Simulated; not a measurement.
# Neighbours in Cs₂SnBr₆, shell by shell

Cs₂SnBr₆ in the cubic space group Fm3̄m, with a = 11.253 Å. The picture shows the structure after relaxing cell and atoms with PBE.

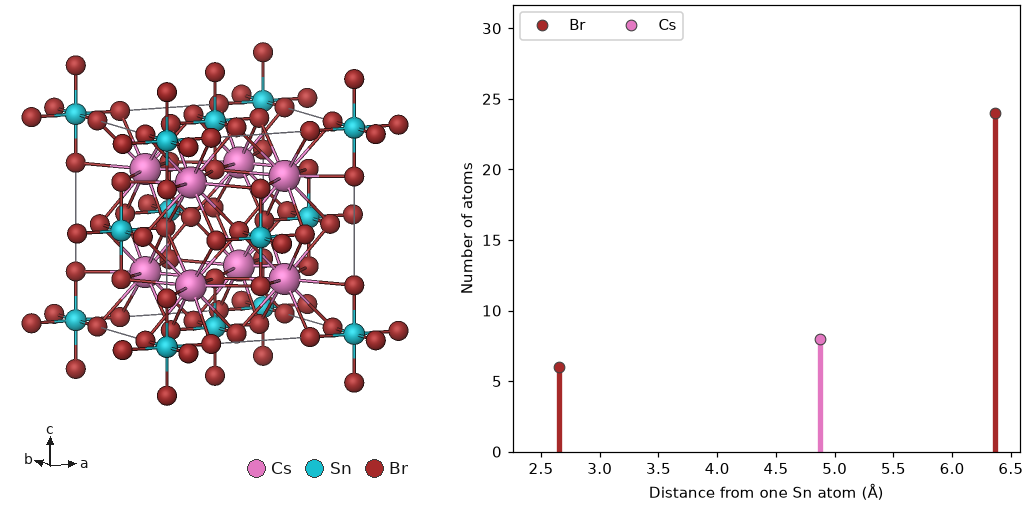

Counting outward from one Sn, the atoms come in shells: 6 Br at 2.66 Å, 8 Cs at 4.87 Å and 24 Br at 6.36 Å. A pair distribution function has its peaks at these distances, each broadened by the atoms' motion.

| distance (Å) | element | atoms |
| --- | --- | --- |
| 2.657 | Br | 6 |
| 4.873 | Cs | 8 |
| 6.362 | Br | 24 |

Cost of the run (cell relaxation, PBE, Cs2SnBr6, 9 atoms, k-mesh 4×4×4, cutoff 420 eV): 11 s of wall time on 8 threads of Arm Neoverse V1, shared host.
